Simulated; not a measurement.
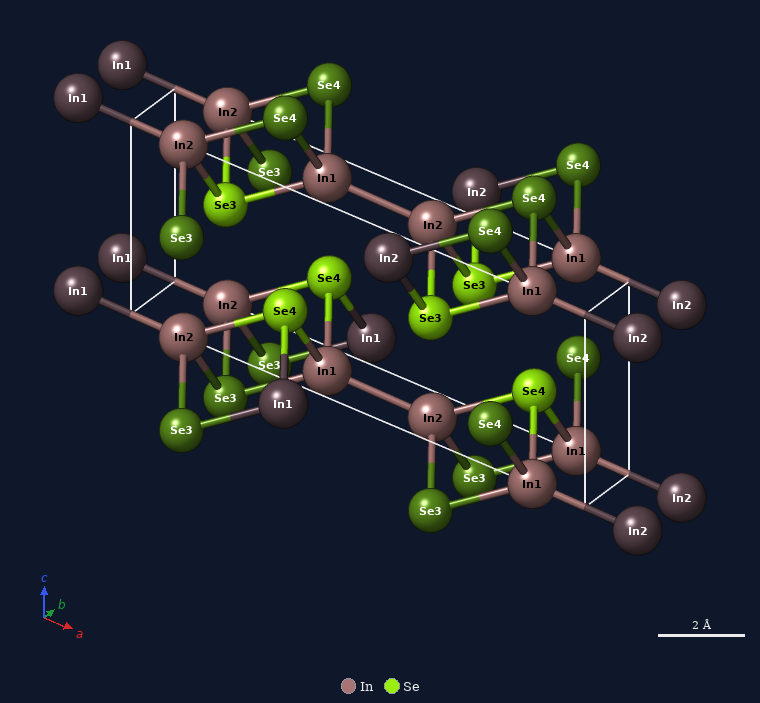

Figure 1. The input geometry (ball-and-stick view of the cell 2 times as large as that of the calculation, set on its symmetry axes, seen slightly off an axis; neighbours outside the cell are drawn fainter; atoms are numbered from 1 in the order of the input).

Single-point calculation, with input and output: InSe

The run: single-point calculation of InSe (C2/m, 4 atoms in the cell). Method and program: DFT PBEsol+D3(BJ), scalar-relativistic, plane waves, PAW, no spin polarisation.

The structure derives from an entry of the Crystallography Open Database. It belongs to a series of runs on one base structure; here: the database's cell and atoms. Figures and captions count atoms from 1; the log counts them from 0 in places.

## Output
```
Engine: dft, x86_64-unknown-linux-gnu
Pseudopotentials: kind: paw
Pseudopotential: In, paw, valence charge 13, recommended cutoff 420 eV (normal), In.paw
Pseudopotential: Se, paw, valence charge 16, recommended cutoff 420 eV (normal), Se.paw
Functional definition: PBEsol
  exchange = pbesol_x
  correlation = pbesol_c
Crystal: 4 atoms, lattice volume = 104.274 Å³
Basis set: ecut = 420 eV, 2043 PW (Γ), exchange–correlation on 90×90×64 points (8 copies of the dense FFT grid, shifted against one another)
Bands: 35, of which v1, the nominal top of the filled ones, is band 29 counted from 1 (28 counted from 0)
Symmetry: 4 space group operations
Space group: C2/m (ITA 12), of the structure as read, at distance tolerance 4.7e-5 Å
k-points: 227 of 800
Non-local potential: In, projectors of the file, l = 0: 2, l = 1: 2, l = 2: 2, l = 3: 2
Non-local potential: Se, projectors of the file, l = 0: 2, l = 1: 2, l = 2: 3, l = 3: 1
PAW form: soft (Blöchl's): semilocal exchange-correlation on the pseudo side does not see the compensation charge
PAW frozen core: In, regenerated for the run's functional, and the local potential with it (the file was generated under x = pbe(κ = 0.804, μ = 0.2195149727645171), c = pbe(β = 0.06672455060314922))
PAW frozen core: Se, regenerated for the run's functional, and the local potential with it (the file was generated under x = pbe(κ = 0.804, μ = 0.2195149727645171), c = pbe(β = 0.06672455060314922))
PAW one-centre angular grid: In, 590 points (default); XC on 64 Gauss nodes
PAW one-centre angular grid: Se, 590 points (default); XC on 64 Gauss nodes
Initial density: superposition of atomic densities (neutral atoms: chi_scale 0, normalization atom), corrected by the library's trained network
Initial wavefunctions: pseudopotential atomic-orbital guess
Functional: x = pbesol(κ = 0.804, μ = 0.12345679012345678), c = pbesol(β = 0.046)
SCF iter   1: F=—  HF=-21902.316636 eV  |F-HF|=—  |Δ(HF+E_count)|=         —  Δρ=3.62e-3  dr2=1.87e-2  ethr=1.77e-3  ⟨swp⟩=7.2  Hψ=33924  notcnv=0
preconditioner: auto → Resta (q_TF=auto, 2.474 Å⁻¹)  ε∞=3.6  [insulator: Δε(μ)=0.916 eV  Ē_g=13.896 eV  σ=0.020 eV  W_gap=1.00  n_scr=32 (ndim 8)  ℏωp=22.4 eV  f_vac=0.015  D(μ)=0.00/eV (n_scr^D=0)  ε∞_Penn≈3.6]
SCF iter   2: F=—  HF=-21902.309837 eV  |F-HF|=—  |Δ(HF+E_count)|=   6.80e-3  Δρ=1.48e-3  dr2=2.64e-3  ethr=3.22e-5  ⟨swp⟩=3.0  Hψ=16770  notcnv=0  defer=364
SCF iter   3: F=—  HF=-21902.309313 eV  |F-HF|=—  |Δ(HF+E_count)|=   5.24e-4  Δρ=4.20e-4  dr2=2.16e-4  ethr=4.55e-6  ⟨swp⟩=2.0  Hψ=12806  notcnv=0  defer=364
SCF iter   4: F=—  HF=-21902.309338 eV  |F-HF|=—  |Δ(HF+E_count)|=   2.57e-5  Δρ=1.64e-4  dr2=3.01e-5  ethr=3.73e-7  ⟨swp⟩=2.0  Hψ=9072  notcnv=0  defer=364
SCF iter   5: F=—  HF=-21902.309347 eV  |F-HF|=—  |Δ(HF+E_count)|=   8.78e-6  Δρ=2.96e-5  dr2=1.24e-6  ethr=5.19e-8  ⟨swp⟩=2.8  Hψ=13202  notcnv=0  defer=364
SCF iter   6: F=-21902.309348 eV  HF=-21902.309348 eV  |F-HF|=2.31e-8  |Δ(HF+E_count)|=   7.88e-7  Δρ=7.93e-6  dr2=8.98e-8  ethr=1.72e-10  ⟨swp⟩=10.3  Hψ=56976  notcnv=0
SCF 1 converged in 6 iterations: F = -21902.309348 eV  dr2 = 8.98e-8
  greatest PAW one-centre occupation: 1.000 electrons in one spin orbital (limit 2), on the Se atom at site 3 (counted from 0), in its partial waves of l = 2
SCF converged after 6 iterations
Free energy (F): -21902.309348 eV
Harris-Foulkes:  -21902.309348 eV  (|F-HF|=2.31e-8)
Internal energy: -21902.309348 eV  (E = F + TS)
E sigma→0 (E₀):  -21902.309348 eV
Fermi energy:    8.742897 eV
--- Per-component energies (eV) ---
  E_band       = -836.128213
  E_kinetic    = 722.855262
  E_local      = -7316.028156  (includes V_loc(G=0)·N_el)
  E_nonlocal   = -448.326999
  E_hartree    = 3385.315576
  E_xc         = -633.467747
  E_vxc        = -395.716687  (∫ρ·V_xc dr)
  E_paw        = -11903.521592  (= ΣΔE_a)
  E_vpaw       = -169.537787  (= ΣTr[D̂ρ^β])
  E_aug_tail   = -0.001147  (compensation charges beyond the density's cutoff)
  E_ewald      = -5710.329028
  E_disp       = -1.294223  (pairwise vdW)
  E_core_change = 2.488706  (= ΣΔE_core)
  E_smearing   = -0.000000  (= −TS)
  E_closure    = 0.000000  (closes the sum)
  Σ components = -21902.309348   (vs F -21902.309348, Δ=0.00e0)
--- Forces (eV/Å), atoms counted from 1 ---
  atom   1  In    -0.18933045     0.00000000     0.51746022
  atom   2  In     0.18933045    -0.00000000    -0.51746022
  atom   3  Se    -0.69804156     0.00000000    -0.01732731
  atom   4  Se     0.69804156    -0.00000000     0.01732731
  max |Σ_I F_I| component: 0.00e0 eV/Å
--- Stress (GPa, compression-positive) ---
       -0.205513       0.000000       2.176787
        0.000000      -3.559909      -0.000000
        2.176786      -0.000000      -2.714773
  P = ⅓ Tr σ = -2.1601 GPa (-21.601 kbar)
--- Band table (eV; the first three rows and the last of 227) ---
  k-point 0: bands = ["-38.8676", "-38.8672", "-38.8570", "-38.8565", "-38.8526", "-38.8522", "-38.8242", "-38.8236", "-38.8218", "-38.8215", "-6.2983", "-6.2551", "-5.9470", "-5.9263", "-5.8827", "-5.8792", "-5.8565", "-5.7839", "-5.7651", "-5.6143", "-5.1154", "-3.1027", "3.6502", "4.2502", "4.3253", "5.5480", "6.0655", "6.5792", "7.2147", "11.1142", "11.7924", "12.6485", "12.9439", "13.5909", "13.6693"]
  k-point 1: bands = ["-38.8676", "-38.8672", "-38.8570", "-38.8565", "-38.8526", "-38.8522", "-38.8242", "-38.8236", "-38.8218", "-38.8215", "-6.3013", "-6.2559", "-5.9475", "-5.9219", "-5.8830", "-5.8813", "-5.8573", "-5.7789", "-5.7648", "-5.6144", "-5.0415", "-3.1772", "3.2723", "4.0802", "4.4162", "5.8480", "6.1301", "7.0303", "7.2524", "10.9152", "11.1869", "12.6024", "12.6831", "13.6306", "14.5545"]
  k-point 2: bands = ["-38.8677", "-38.8671", "-38.8570", "-38.8565", "-38.8526", "-38.8523", "-38.8241", "-38.8237", "-38.8217", "-38.8215", "-6.3067", "-6.2578", "-5.9489", "-5.9135", "-5.8859", "-5.8821", "-5.8595", "-5.7692", "-5.7641", "-5.6139", "-4.8288", "-3.3904", "2.6583", "3.6135", "4.8558", "6.3152", "6.5127", "7.3136", "7.7364", "10.2031", "10.4325", "12.0476", "12.9699", "14.2756", "14.8457"]
  k-point 226: bands = ["-38.8679", "-38.8669", "-38.8572", "-38.8564", "-38.8526", "-38.8522", "-38.8239", "-38.8239", "-38.8217", "-38.8215", "-6.3506", "-6.0556", "-6.0397", "-6.0383", "-5.9147", "-5.8670", "-5.8404", "-5.8337", "-5.6671", "-5.6019", "-4.4366", "-3.6684", "1.8783", "2.8734", "5.9510", "6.9131", "6.9504", "6.9619", "7.8136", "10.6536", "11.2952", "11.5328", "12.1771", "13.2568", "14.3614"]
--- Löwdin populations: 4 sites ---
  site symbol       q [e]
     0     In     12.7538
     1     In     12.7538
     2     Se     16.1954
     3     Se     16.1954
  spilling = 0.001751 (of n_electrons = 58.000000)
```

## File populations.tsv
```
# site	symbol	l	j	q
# orbitals = lowdin
# n_electrons = 58.000000
# spilling = 0.001751
0	In	0_5S	-	1.153690
0	In	1_5P	-	1.613117
0	In	2_4D	-	9.987036
1	In	0_5S	-	1.153690
1	In	1_5P	-	1.613117
1	In	2_4D	-	9.987036
2	Se	0_4S	-	1.761060
2	Se	1_4P	-	4.434701
2	Se	2_3D	-	9.999609
3	Se	0_4S	-	1.761060
3	Se	1_4P	-	4.434701
3	Se	2_3D	-	9.999609
```

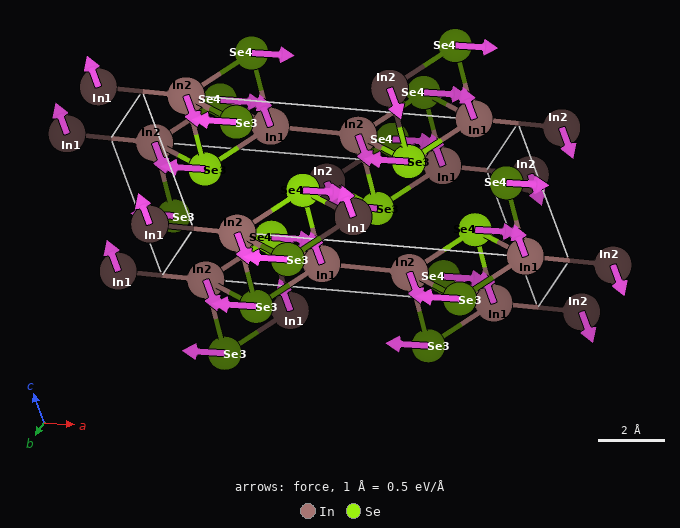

Figure 2. Forces on the atoms as pink arrows (ball-and-stick view of the cell 2 times as large as that of the calculation, set on its symmetry axes, seen at an oblique angle; neighbours outside the cell are drawn fainter; atoms are numbered from 1 in the order of the input). The largest act on Se3, Se4 (0.70 eV/Å); In1, In2 (0.55 eV/Å). The geometry is not a stationary point of this energy.

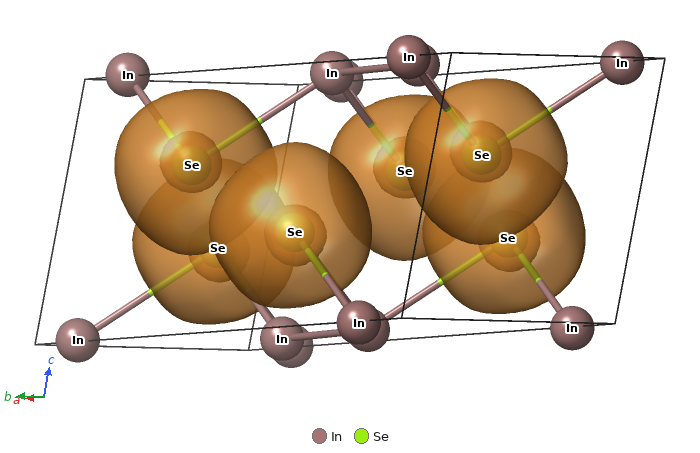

Figure 3. Isosurface of the electron localisation function at 0.6 (orange), seen at an oblique angle. Core shells and regions of very low density are left out. Sticks mark near contacts. The outline is the cell set on symmetry axes. Along the contacts the grid gives the following. In–Se (2.58 Å): the ELF is about 0.50 at the midpoint. In–In (2.74 Å): the ELF is about 0.55 at the midpoint. In a PAW calculation such maps are meaningful between the atoms, not at the nuclei.

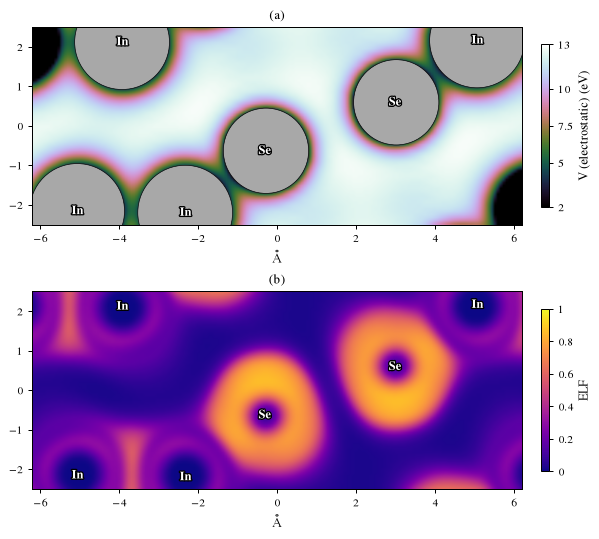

Figure 4. (a) electrostatic potential energy of an electron; (b) electron localisation function on the (010) plane of the conventional cell. Grey discs, where drawn, cover atomic cores. Atoms in the plane: In and Se. In–Se (2.58 Å): the ELF is about 0.50 at the midpoint. In–In (2.74 Å): the ELF is about 0.55 at the midpoint. Outside the cores the potential energy rises away from the atoms and is highest about 2.1 Å from the nearest atoms; outside the discs it spans about 10 eV, and its zero is arbitrary.

This output came from the following input.

## Input
```yaml
crystal:
  lattice:
    - [5.8679031274, -2.055, 0.0]
    - [5.8679031274, 2.055, 0.0]
    - [-1.5994149714, 0.0, 4.3236525935]
  atoms:
    - { symbol: In, position: [0.884, 0.884, 0.005] }
    - { symbol: In, position: [0.116, 0.116, 0.995] }
    - { symbol: Se, position: [0.66, 0.66, 0.642] }
    - { symbol: Se, position: [0.34, 0.34, 0.358] }
basis:
  ecutwfc: 420
kpoints:
  mp_grid: { grid: [10, 10, 8] }
hamiltonian:
  xc: pbesol
  dispersion: d3bj
scf:
  occupations: { method: gaussian, width: 0.02 }
output:
  forces: true
  stress: true
  eigenvalues: true
  populations: true
  write_density: true
  write_potential: true
  elf: true
  volumetric_format: npy
```

Run as:
```bash
dft run input.yaml --threads 1 --pin off --max-ram 2560MiB --backend cpu --events-out ev --progress --plain --runs-dir out
```

## Key numbers

| quantity | value |
| --- | --- |
| outcome | converged |
| space group (tolerance 0.01 Å) | C2/m (12) |
| electrons treated | 58 |
| free energy | −21902.3093 eV |
| Fermi energy | 8.743 eV |
| gap on the k-point mesh | 0.93 eV |
| pressure | −2.16 GPa |
| largest force (length of the vector) | 0.698 eV/Å |
| hardware | 1 thread of AMD EPYC (Zen 3), 192 GiB of memory available, shared host |
| wall time | 69 s |
| peak memory | 0.82 GiB |
